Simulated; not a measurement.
# How InAs expands on heating

InAs in the cubic space group F4̄3m, with a = 6.087 Å. Computed with PBEsol phonons from the program in the quasi-harmonic approximation.

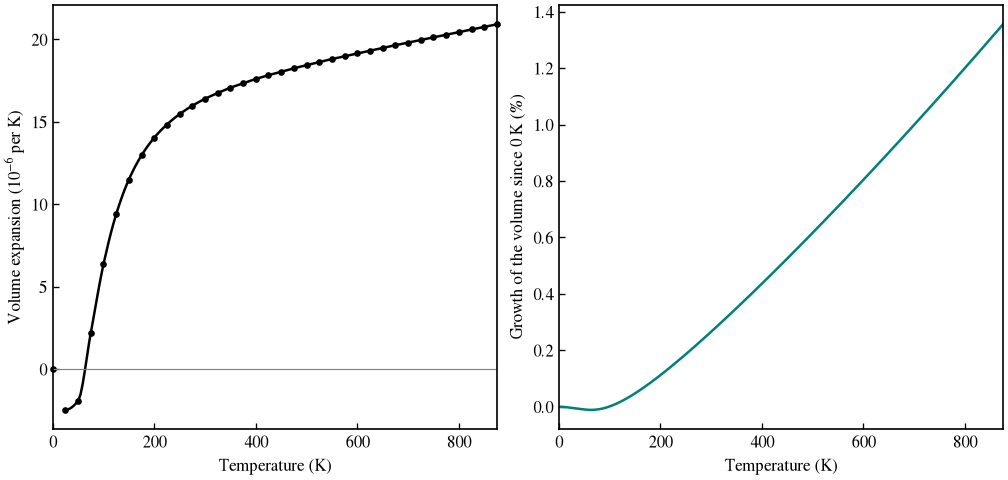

At 300 K the volume grows by 16.4 × 10⁻⁶ per kelvin, which is 5.5 × 10⁻⁶ for a length. Below about 60 K the coefficient is negative: there the crystal contracts as it warms. From 0 to 875 K the volume grows by 1.36 % in all. These are quasi-harmonic values: phonons at several volumes, no other anharmonic effects.

Measured cost: 6.3 min on 4 threads of Arm Neoverse V1, shared host (DFPT phonons, PBEsol, InAs, 2 atoms, k-mesh 12×12×12, cutoff 420 eV, q-mesh 4×4×4).
